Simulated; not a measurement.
# W3O: normal modes, part 2 of 3

The task, for W3O: relax the cell and compute the harmonic modes.

DFT PBE, scalar-relativistic, plane waves, PAW. The steps go on from the part before.

## (3) Rough relaxation on the coarse mesh

File input.yaml:

```yaml
crystal:
  lattice:
    - [4.980141, 0.0, 0.0]
    - [0.0, 4.980141, 0.0]
    - [0.0, 0.0, 4.980141]
  atoms:
    - { symbol: W, position: [0.5, 0.75, 0.0] }
    - { symbol: W, position: [0.0, 0.5, 0.75] }
    - { symbol: W, position: [0.25, 0.0, 0.5] }
    - { symbol: W, position: [0.5, 0.25, 0.0] }
    - { symbol: W, position: [0.0, 0.5, 0.25] }
    - { symbol: W, position: [0.75, 0.0, 0.5] }
    - { symbol: O, position: [0.5, 0.5, 0.5] }
    - { symbol: O, position: [0.0, 0.0, 0.0] }
basis:
  ecutwfc: 420
kpoints:
  mp_grid: { grid: [4, 4, 4] }
hamiltonian:
  xc: pbe
scf:
  occupations: { method: gaussian, width: 0.1 }
output:
  forces: true
  stress: true
  eigenvalues: true
relax:
  adjacent_minimum: "off"
  f_tol: 0.05
  max_steps: 80
  cell: { stress_tol: 0.5 }
```

Command:

```console
$ dft run input.yaml --threads 2 --pin off --max-ram 5120MiB --backend cpu --events-out ev --progress --plain --runs-dir out
```

Output:

```text
Warning: RAYON_NUM_THREADS=2 ignored (pool sized by the plan → 2); use --threads N
Engine: dft, x86_64-unknown-linux-gnu
Pseudopotentials: kind: paw
Pseudopotential: W, paw, valence charge 14, recommended cutoff 420 eV (normal), W.paw
Pseudopotential: O, paw, valence charge 6, recommended cutoff 420 eV (normal), O.paw
Functional definition: PBE
  parameter kappa = 0.804
  parameter beta = 0.06672455060314922
  exchange = pbe_x(kappa = kappa, mu = beta*pi^2/3)
  correlation = pbe_c(beta = beta)
Crystal: 8 atoms, lattice volume = 123.516 Å³
Basis set: ecut = 420 eV, 2469 PW (Γ), exchange–correlation on 72×72×72 points (8 copies of the dense FFT grid, shifted against one another)
Bands: 58, of which v1, the nominal top of the filled ones, is band 48 counted from 1 (47 counted from 0)
Symmetry: 48 space group operations
Space group: Pm-3n (ITA 223), of the structure as read, at distance tolerance 5.0e-5 Å
k-points: 10 of 64
Non-local potential: W, projectors of the file, l = 0: 3, l = 1: 2, l = 2: 2, l = 3: 1
Non-local potential: O, projectors of the file, l = 0: 2, l = 1: 2, l = 2: 1
PAW form: soft (Blöchl's): semilocal exchange-correlation on the pseudo side does not see the compensation charge
PAW one-centre angular grid: W, 590 points (default); XC on 64 Gauss nodes
PAW one-centre angular grid: O, 110 points (default); XC on 64 Gauss nodes
Initial density: superposition of atomic densities (neutral atoms: chi_scale 0, normalization atom), corrected by the library's trained network
Initial wavefunctions: pseudopotential atomic-orbital guess
Functional: x = pbe(κ = 0.804, μ = 0.2195149727645171), c = pbe(β = 0.06672455060314922)
SCF iter   1: F=—  HF=-63431.574326 eV  |F-HF|=—  |Δ(HF+E_count)|=         —  Δρ=1.46e-2  dr2=2.29e-1  ethr=1.77e-3  ⟨swp⟩=4.6  Hψ=2143  notcnv=0
preconditioner: auto → Kerker (q_TF=auto, 2.616 Å⁻¹)  [metal: Δε(μ)=0.111 eV  Ē_g=5.880 eV  σ=0.100 eV  W_gap=0.48  n_scr=32 (ndim 8)  ℏωp=23.1 eV  f_vac=0.000  D(μ)=9.73/eV (n_scr^D=92)]
SCF iter   2: F=—  HF=-63431.544426 eV  |F-HF|=—  |Δ(HF+E_count)|=   2.99e-2  Δρ=6.70e-3  dr2=4.80e-2  ethr=2.38e-4  ⟨swp⟩=1.6  Hψ=702  notcnv=0
SCF iter   3: F=—  HF=-63431.537459 eV  |F-HF|=—  |Δ(HF+E_count)|=   6.97e-3  Δρ=1.24e-3  dr2=1.42e-3  ethr=5.00e-5  ⟨swp⟩=2.0  Hψ=726  notcnv=0
SCF iter   4: F=—  HF=-63431.537455 eV  |F-HF|=—  |Δ(HF+E_count)|=   3.98e-6  Δρ=1.41e-4  dr2=3.27e-5  ethr=1.48e-6  ⟨swp⟩=2.0  Hψ=738  notcnv=0
SCF iter   5: F=—  HF=-63431.537336 eV  |F-HF|=—  |Δ(HF+E_count)|=   1.19e-4  Δρ=3.14e-5  dr2=1.58e-6  ethr=3.40e-8  ⟨swp⟩=2.1  Hψ=753  notcnv=0
SCF iter   6: F=-63431.537335 eV  HF=-63431.537335 eV  |F-HF|=3.66e-8  |Δ(HF+E_count)|=   3.86e-7  Δρ=7.26e-6  dr2=8.31e-8  ethr=1.04e-10  ⟨swp⟩=10.3  Hψ=2680  notcnv=0
SCF 1 converged in 6 iterations: F = -63431.537335 eV  dr2 = 8.31e-8
relax step   1: F+E_penalty+E_count = -63431.53733517 eV  Δ(F+E_penalty+E_count) = +0.000e0 eV  max|allowed force component| = 4.445e-17 eV/Å  Δτ_max = 0.0000 Å  P = -11.869 GPa  Ω = 123.516 Å³  (6 SCF iters, dr2 threshold 1.00e-7 eV, accepted)
Crystal: 8 atoms, lattice volume = 106.319 Å³
Basis set: ecut = 420 eV, 2103 PW (Γ), exchange–correlation on 72×72×72 points (8 copies of the dense FFT grid, shifted against one another)
Initial density: handed on by an earlier stage of this run
Initial wavefunctions: those handed on with the density
iter 1 solved again at ethr=1.41e-3 eV; its pass at ethr=3.10e-3 eV (dr2=1.36e0 eV) is discarded
SCF iter   1: F=—  HF=-63431.203516 eV  |F-HF|=—  |Δ(HF+E_count)|=         —  Δρ=2.69e-2  dr2=1.36e0  ethr=1.41e-3  ⟨swp⟩=1.0  Hψ=2943  notcnv=0
preconditioner: auto → Kerker (q_TF=auto, 2.682 Å⁻¹)  [metal: Δε(μ)=0.039 eV  Ē_g=6.634 eV  σ=0.100 eV  W_gap=0.22  n_scr=32 (ndim 8)  ℏωp=25.0 eV  f_vac=0.000  D(μ)=9.44/eV (n_scr^D=122)]
SCF iter   2: F=—  HF=-63431.064877 eV  |F-HF|=—  |Δ(HF+E_count)|=   1.39e-1  Δρ=1.34e-2  dr2=4.06e-1  ethr=1.41e-3  ⟨swp⟩=2.0  Hψ=633  notcnv=0
SCF iter   3: F=—  HF=-63430.989162 eV  |F-HF|=—  |Δ(HF+E_count)|=   7.57e-2  Δρ=2.86e-3  dr2=1.77e-2  ethr=4.23e-4  ⟨swp⟩=2.0  Hψ=696  notcnv=0  defer=1
SCF iter   4: F=—  HF=-63430.984384 eV  |F-HF|=—  |Δ(HF+E_count)|=   4.78e-3  Δρ=5.54e-4  dr2=1.93e-4  ethr=1.84e-5  ⟨swp⟩=2.0  Hψ=824  notcnv=0  defer=1
SCF iter   5: F=—  HF=-63430.984410 eV  |F-HF|=—  |Δ(HF+E_count)|=   2.60e-5  Δρ=7.85e-5  dr2=3.47e-6  ethr=2.01e-7  ⟨swp⟩=2.2  Hψ=807  notcnv=0  defer=1
SCF iter   6: F=-63430.984411 eV  HF=-63430.984411 eV  |F-HF|=1.96e-8  |Δ(HF+E_count)|=   1.66e-6  Δρ=1.19e-5  dr2=9.58e-8  ethr=8.33e-10  ⟨swp⟩=9.6  Hψ=2491  notcnv=0
SCF 2 converged in 6 iterations: F = -63430.984411 eV  dr2 = 9.58e-8
relax step   2: F+E_penalty+E_count = -63430.98441131 eV  Δ(F+E_penalty+E_count) = +5.529e-1 eV  max|allowed force component| = 2.364e-17 eV/Å  Δτ_max = 0.0000 Å  P = +27.027 GPa  Ω = 106.319 Å³  energy of the carried Pulay correction = +2.919e-2 eV  (6 SCF iters, dr2 threshold 8.00e-7 eV, rejected (line search))
Crystal: 8 atoms, lattice volume = 117.708 Å³
Basis set: ecut = 420 eV, 2325 PW (Γ), exchange–correlation on 72×72×72 points (8 copies of the dense FFT grid, shifted against one another)
iter 1 solved again at ethr=7.59e-4 eV; its pass at ethr=3.10e-3 eV (dr2=7.29e-1 eV) is discarded
SCF iter   1: F=—  HF=-63431.918020 eV  |F-HF|=—  |Δ(HF+E_count)|=         —  Δρ=1.83e-2  dr2=7.20e-1  ethr=7.59e-4  ⟨swp⟩=1.0  Hψ=2688  notcnv=0
preconditioner: auto → Kerker (q_TF=auto, 2.637 Å⁻¹)  [metal: Δε(μ)=0.045 eV  Ē_g=6.232 eV  σ=0.100 eV  W_gap=0.24  n_scr=32 (ndim 8)  ℏωp=23.7 eV  f_vac=0.000  D(μ)=9.59/eV (n_scr^D=92)]
SCF iter   2: F=—  HF=-63431.841261 eV  |F-HF|=—  |Δ(HF+E_count)|=   7.68e-2  Δρ=8.82e-3  dr2=2.12e-1  ethr=7.50e-4  ⟨swp⟩=2.0  Hψ=621  notcnv=0
SCF iter   3: F=—  HF=-63431.800147 eV  |F-HF|=—  |Δ(HF+E_count)|=   4.11e-2  Δρ=1.95e-3  dr2=7.91e-3  ethr=2.21e-4  ⟨swp⟩=1.7  Hψ=625  notcnv=0
SCF iter   4: F=—  HF=-63431.797861 eV  |F-HF|=—  |Δ(HF+E_count)|=   2.29e-3  Δρ=3.95e-4  dr2=1.33e-4  ethr=8.24e-6  ⟨swp⟩=2.0  Hψ=906  notcnv=0
SCF iter   5: F=—  HF=-63431.797868 eV  |F-HF|=—  |Δ(HF+E_count)|=   7.25e-6  Δρ=4.88e-5  dr2=2.71e-6  ethr=1.38e-7  ⟨swp⟩=2.0  Hψ=749  notcnv=0
SCF iter   6: F=—  HF=-63431.797820 eV  |F-HF|=—  |Δ(HF+E_count)|=   4.80e-5  Δρ=6.87e-6  dr2=2.41e-8  ethr=2.82e-9  ⟨swp⟩=2.2  Hψ=800  notcnv=0
SCF iter   7: F=-63431.797820 eV  HF=-63431.797820 eV  |F-HF|=1.70e-9  |Δ(HF+E_count)|=   1.95e-8  Δρ=1.67e-6  dr2=3.01e-9  ethr=8.33e-12  ⟨swp⟩=8.5  Hψ=2390  notcnv=0
SCF 3 converged in 7 iterations: F = -63431.797820 eV  dr2 = 3.01e-9
relax step   3: F+E_penalty+E_count = -63431.79782002 eV  Δ(F+E_penalty+E_count) = -2.605e-1 eV  max|allowed force component| = 9.902e-17 eV/Å  Δτ_max = 0.0000 Å  P = -1.561 GPa  Ω = 117.708 Å³  energy of the carried Pulay correction = +9.392e-3 eV  (7 SCF iters, accepted)
Crystal: 8 atoms, lattice volume = 116.875 Å³
Basis set: ecut = 420 eV, 2301 PW (Γ), exchange–correlation on 72×72×72 points (8 copies of the dense FFT grid, shifted against one another)
iter 1 solved again at ethr=4.09e-6 eV; its pass at ethr=3.10e-3 eV (dr2=3.92e-3 eV) is discarded
SCF iter   1: F=—  HF=-63431.803577 eV  |F-HF|=—  |Δ(HF+E_count)|=         —  Δρ=1.36e-3  dr2=3.82e-3  ethr=4.09e-6  ⟨swp⟩=2.6  Hψ=2486  notcnv=0
preconditioner: auto → Kerker (q_TF=auto, 2.640 Å⁻¹)  [metal: Δε(μ)=0.141 eV  Ē_g=6.178 eV  σ=0.100 eV  W_gap=0.49  n_scr=32 (ndim 8)  ℏωp=23.8 eV  f_vac=0.000  D(μ)=9.52/eV (n_scr^D=92)]
SCF iter   2: F=—  HF=-63431.803193 eV  |F-HF|=—  |Δ(HF+E_count)|=   3.85e-4  Δρ=6.30e-4  dr2=1.05e-3  ethr=3.98e-6  ⟨swp⟩=1.1  Hψ=581  notcnv=0
SCF iter   3: F=—  HF=-63431.803000 eV  |F-HF|=—  |Δ(HF+E_count)|=   1.92e-4  Δρ=1.35e-4  dr2=4.88e-5  ethr=1.09e-6  ⟨swp⟩=1.5  Hψ=609  notcnv=0
SCF iter   4: F=—  HF=-63431.802944 eV  |F-HF|=—  |Δ(HF+E_count)|=   5.60e-5  Δρ=3.07e-5  dr2=7.81e-7  ethr=5.08e-8  ⟨swp⟩=1.9  Hψ=714  notcnv=0
iter 5 did not close the SCF: its close was put off for the readings that it lacked (scf_convergence_deferred on its scf_iter line)
SCF iter   5: F=-63431.802944 eV  HF=-63431.802944 eV  |F-HF|=1.26e-8  |Δ(HF+E_count)|=   5.85e-8  Δρ=4.98e-6  dr2=2.54e-8  ethr=8.14e-10  ⟨swp⟩=2.0  Hψ=789  notcnv=0
SCF iter   6: F=-63431.802944 eV  HF=-63431.802944 eV  |F-HF|=4.37e-11  |Δ(HF+E_count)|=   1.53e-9  Δρ=5.93e-7  dr2=2.77e-10  ethr=2.65e-11  ⟨swp⟩=1.6  Hψ=1421  notcnv=0
SCF 4 converged in 6 iterations: F = -63431.802944 eV  dr2 = 2.77e-10
relax step   4: F+E_penalty+E_count = -63431.80294418 eV  Δ(F+E_penalty+E_count) = -5.124e-3 eV  max|allowed force component| = 6.306e-17 eV/Å  Δτ_max = 0.0000 Å  P = +0.131 GPa  Ω = 116.875 Å³  energy of the carried Pulay correction = +1.078e-2 eV  (6 SCF iters, dr2 threshold 8.00e-7 eV, accepted)
Initial wavefunctions: pseudopotential atomic-orbital guess (no wavefunctions were taken with the density)
iter 1 solved again at ethr=2.12e-8 eV; its pass at ethr=3.10e-3 eV (dr2=2.04e-5 eV) is discarded
SCF iter   1: F=—  HF=-63431.794421 eV  |F-HF|=—  |Δ(HF+E_count)|=         —  Δρ=2.72e-4  dr2=1.47e-5  ethr=2.12e-8  ⟨swp⟩=3.9  Hψ=3888  notcnv=0
preconditioner: auto → Kerker (q_TF=auto, 2.640 Å⁻¹)  [metal: Δε(μ)=0.135 eV  Ē_g=6.183 eV  σ=0.100 eV  W_gap=0.48  n_scr=32 (ndim 8)  ℏωp=23.8 eV  f_vac=0.000  D(μ)=9.53/eV (n_scr^D=92)]
SCF iter   2: F=—  HF=-63431.794386 eV  |F-HF|=—  |Δ(HF+E_count)|=   3.48e-5  Δρ=1.35e-4  dr2=2.77e-6  ethr=1.53e-8  ⟨swp⟩=2.0  Hψ=730  notcnv=0
SCF iter   3: F=—  HF=-63431.794392 eV  |F-HF|=—  |Δ(HF+E_count)|=   5.68e-6  Δρ=1.78e-5  dr2=9.01e-8  ethr=2.89e-9  ⟨swp⟩=2.0  Hψ=781  notcnv=0
iter 4 did not close the SCF: its close was put off for the readings that it lacked (scf_convergence_deferred on its scf_iter line)
SCF iter   4: F=-63431.794392 eV  HF=-63431.794392 eV  |F-HF|=2.84e-10  |Δ(HF+E_count)|=   8.15e-8  Δρ=9.94e-7  dr2=8.78e-10  ethr=9.39e-11  ⟨swp⟩=2.1  Hψ=760  notcnv=0
iter 5 did not close the SCF: its close was put off for the readings that it lacked (scf_convergence_deferred on its scf_iter line)
SCF iter   5: F=-63431.794392 eV  HF=-63431.794392 eV  |F-HF|=3.64e-11  |Δ(HF+E_count)|=  1.24e-10  Δρ=1.82e-7  dr2=3.49e-11  ethr=1.00e-12  ⟨swp⟩=2.3  Hψ=757  notcnv=0
SCF iter   6: F=-63431.794392 eV  HF=-63431.794392 eV  |F-HF|=1.46e-11  |Δ(HF+E_count)|=  2.91e-11  Δρ=2.43e-8  dr2=7.76e-13  ethr=1.00e-12  ⟨swp⟩=1.3  Hψ=1230  notcnv=0
SCF 5 converged in 6 iterations: F = -63431.794392 eV  dr2 = 7.76e-13
relax step   5: F+E_penalty+E_count = -63431.79439185 eV  Δ(F+E_penalty+E_count) = +8.552e-3 eV  max|allowed force component| = 4.452e-17 eV/Å  Δτ_max = 0.0000 Å  P = +0.020 GPa  Ω = 116.875 Å³  stress off target by 2.04e-2 GPa  SCF on the basis re-selected at this cell (its energy is not comparable with the rows above)  (6 SCF iters)
basis re-selected at this cell: Δ(F+E_penalty+E_count) = +8.552e-3 eV, ΔP = -0.111 GPa vs the last step (what re-selecting the basis moved, of the pressure what is left beyond the Pulay correction that the steps carried, after the strain that the cell walked since its last selection, with what the two solves' SCF thresholds leave and, on support functions, any second-order correction that the steps lacked; it is no measure of the basis error at this ecutwfc). This SCF's stress stands 2.04e-2 GPa from its target on what of the cell is left free (relax.cell.stress_tol is 5.00e-1 GPa) and its largest allowed force component is 4.45e-17 eV/Å (relax.f_tol is 5.00e-2 eV/Å): within both
SCF converged after 6 iterations
Free energy (F): -63431.794392 eV
Harris-Foulkes:  -63431.794392 eV  (|F-HF|=1.46e-11)
Internal energy: -63431.746720 eV  (E = F + TS)
E sigma→0 (E₀):  -63431.770556 eV
Entropy (-TS):   -0.047672 eV (-5.959 meV/atom)
Fermi energy:    19.169875 eV
--- Per-component energies (eV) ---
  E_band       = -645.300597
  E_kinetic    = 3035.690211
  E_local      = -4546.703167  (includes V_loc(G=0)·N_el)
  E_nonlocal   = 108.539017
  E_hartree    = 1593.650111
  E_xc         = -1741.945154
  E_vxc        = -1611.746752  (∫ρ·V_xc dr)
  E_paw        = -51688.830769  (= ΣΔE_a)
  E_vpaw       = -818.384086  (= ΣTr[D̂ρ^β])
  E_aug_tail   = 0.003966  (compensation charges beyond the density's cutoff)
  E_ewald      = -10192.150935
  E_smearing   = -0.047672  (= −TS)
  E_closure    = 0.000000  (closes the sum)
  Σ components = -63431.794392   (vs F -63431.794392, Δ=0.00e0)
--- Forces (eV/Å), atoms counted from 1 ---
  atom   1  W     -0.00000000     0.00000000    -0.00000000
  atom   2  W      0.00000000     0.00000000    -0.00000000
  atom   3  W     -0.00000000    -0.00000000     0.00000000
  atom   4  W      0.00000000    -0.00000000     0.00000000
  atom   5  W     -0.00000000    -0.00000000    -0.00000000
  atom   6  W      0.00000000     0.00000000    -0.00000000
  atom   7  O     -0.00000000    -0.00000000    -0.00000000
  atom   8  O     -0.00000000     0.00000000    -0.00000000
  max |Σ_I F_I| component: 3.24e-17 eV/Å
--- Stress (GPa, compression-positive) ---
        0.020423      -0.000000      -0.000000
       -0.000000       0.020423       0.000000
       -0.000000       0.000000       0.020423
  P = ⅓ Tr σ = 0.0204 GPa (0.204 kbar)
--- Band table (eV; the first three rows and the last of 10) ---
  k-point 0: bands = ["-54.9288", "-54.8730", "-54.8730", "-54.6663", "-54.6663", "-54.6663", "-20.3433", "-20.3433", "-20.1479", "-19.3998", "-19.3998", "-19.3998", "-18.9427", "-18.9427", "-18.9427", "-18.9242", "-18.9242", "-18.9242", "-18.8046", "-18.8046", "-18.8046", "-17.9784", "-17.9784", "-17.9784", "0.3389", "0.4978", "12.2040", "13.1840", "13.1840", "13.1840", "13.4609", "13.4609", "13.4609", "13.9363", "13.9363", "15.2456", "15.2456", "15.2456", "15.4713", "16.4715", "17.5424", "17.5424", "17.5424", "17.8917", "17.8917", "18.5542", "19.3800", "19.3800", "19.3800", "20.5952", "20.5952", "20.5952", "21.5132", "21.5132", "21.5132", "22.5596", "22.5596", "23.1366"]
  k-point 1: bands = ["-54.9153", "-54.8790", "-54.8485", "-54.6991", "-54.6663", "-54.6663", "-20.3314", "-20.2674", "-19.9475", "-19.3910", "-19.3910", "-19.3215", "-19.0034", "-19.0034", "-18.9892", "-18.9227", "-18.8523", "-18.8523", "-18.8252", "-18.8252", "-18.8251", "-18.3508", "-17.9791", "-17.9791", "0.3877", "0.4945", "11.8415", "12.9159", "13.2885", "13.2885", "13.5957", "13.5957", "14.0422", "14.1746", "14.7909", "15.1287", "15.3674", "15.3674", "16.0797", "16.6905", "17.1499", "17.1499", "17.4835", "17.5273", "17.5325", "18.8070", "19.0118", "19.5140", "19.5140", "20.6071", "20.7535", "20.7535", "21.2951", "21.2951", "21.3548", "21.8490", "22.0021", "22.6951"]
  k-point 2: bands = ["-54.8947", "-54.8947", "-54.7768", "-54.7768", "-54.6663", "-54.6663", "-20.2979", "-20.2979", "-19.3830", "-19.3830", "-19.2011", "-19.2011", "-19.1400", "-19.1400", "-19.0205", "-19.0205", "-18.8741", "-18.8741", "-18.8622", "-18.8622", "-18.8067", "-18.8067", "-17.9798", "-17.9798", "0.4640", "0.4640", "12.0019", "12.0019", "13.3702", "13.3702", "13.7668", "13.7668", "14.8497", "14.8497", "15.3318", "15.3318", "15.5802", "15.5802", "16.5802", "16.5802", "16.7209", "16.7209", "17.1685", "17.1685", "18.3469", "18.3469", "19.6796", "19.6796", "19.6935", "19.6935", "20.3003", "20.3003", "21.2355", "21.2355", "21.3962", "21.3962", "21.5218", "21.5218"]
  k-point 9: bands = ["-54.7798", "-54.7798", "-54.7798", "-54.7798", "-54.7798", "-54.7798", "-19.2966", "-19.2966", "-19.2759", "-19.2759", "-19.2759", "-19.2759", "-19.2759", "-19.2759", "-18.9428", "-18.9428", "-18.9428", "-18.9428", "-18.9428", "-18.9428", "-18.8792", "-18.8792", "-18.8792", "-18.8792", "0.5387", "0.5387", "13.2729", "13.2729", "13.2729", "13.2729", "13.2729", "13.2729", "15.8815", "15.8815", "15.8815", "15.8815", "15.8815", "15.8815", "17.8054", "17.8054", "17.8054", "17.8054", "17.8054", "17.8054", "18.3146", "18.3146", "18.3146", "18.3146", "19.0092", "19.0092", "19.8473", "19.8473", "19.8473", "19.8473", "19.8473", "19.8473", "21.7410", "21.7410"]
--- Relaxed structure (4 steps of the walk, 3 accepted, 1 SCFs on fresh bases) ---
  F+E_penalty+E_count = -63431.79439185 eV   max|allowed force component| = 4.452e-17 eV/Å   (the final SCF, on the basis selected at the relaxed cell)
  cell:  # Å, volume = 116.8751 Å³
    - [4.889232552330644, 1.813584030964647e-33, -1.1555579666323413e-33]
    - [7.864213939581212e-34, 4.889232552330644, 0.0]
    - [-3.851859888774472e-34, 0.0, 4.889232552330644]
  atoms:
    - { symbol: W, position: [0.5, 0.7499999999999999, -3.7287843872523084e-36] }
    - { symbol: W, position: [-5.0354423333680946e-36, 0.5, 0.7499999999999999] }
    - { symbol: W, position: [0.25, 4.760223938334948e-35, 0.5] }
    - { symbol: W, position: [0.5, 0.25, 5.9392648928144375e-36] }
    - { symbol: W, position: [5.4382777200375405e-36, 0.5, 0.25] }
    - { symbol: W, position: [0.7499999999999999, 1.1611415305600979e-35, 0.5] }
    - { symbol: O, position: [0.5, 0.5, 0.5] }
    - { symbol: O, position: [-1.7926174706790427e-35, -5.974867043687085e-36, 1.105240252781068e-36] }
```

Wall time 49 s (2 threads of AMD EPYC (Zen 3), shared host); peak memory 0.46 GiB.

Relaxation path:

| step | energy from step 1 (eV/cell) | largest force component (eV/Å) | pressure (GPa) | volume (Å³) |
| --- | --- | --- | --- | --- |
| 1 | 0.0000 | 0.0000 | -11.87 | 123.52 |
| 2 | 0.5529 | 0.0000 | 27.03 | 106.32 |
| 3 | -0.2605 | 0.0000 | -1.56 | 117.71 |
| 4 | -0.2656 | 0.0000 | 0.13 | 116.88 |
| 5 | -0.2571 | 0.0000 | 0.02 | 116.88 |

Step 1 is the start. Step 5 repeats the geometry before it on a plane-wave basis chosen anew for that cell, so its energy need not be comparable with the rows above. Step 2 was tried and not accepted.

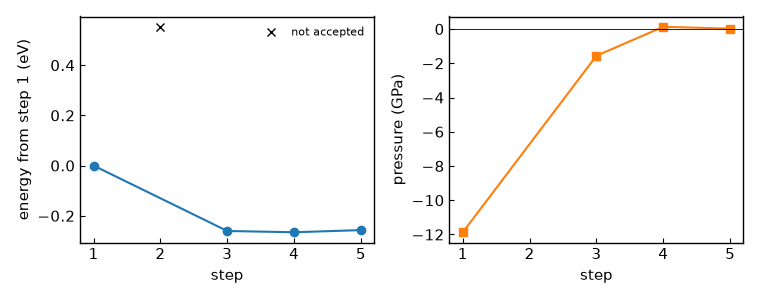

Energy and pressure along the relaxation.

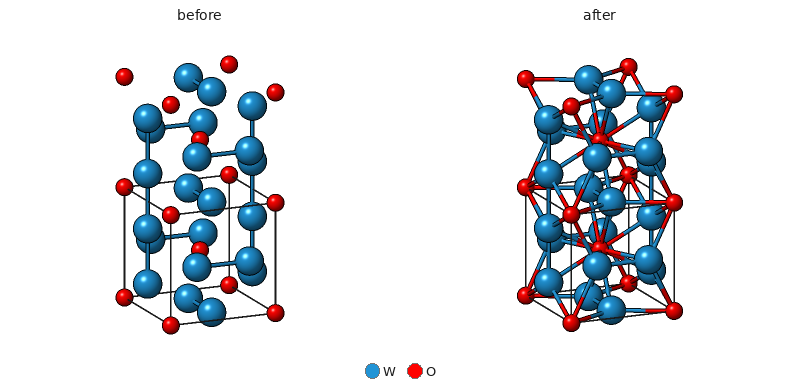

Before and after, at one scale.

|  | before | after | change |
| --- | --- | --- | --- |
| a (Å) | 4.980 | 4.889 | -1.8 % |
| b (Å) | 4.980 | 4.889 | -1.8 % |
| c (Å) | 4.980 | 4.889 | -1.8 % |
| volume (Å³/atom) | 15.44 | 14.61 | -5.4 % |
| shortest distance (Å) | 2.490 | 2.445 | -1.8 % |
| space group (0.01 Å) | Pm-3n | Pm-3n | same |

The run keeps the 48 symmetry operations of the start, so it could not have lowered the symmetry.

[end of part 2 of 3]
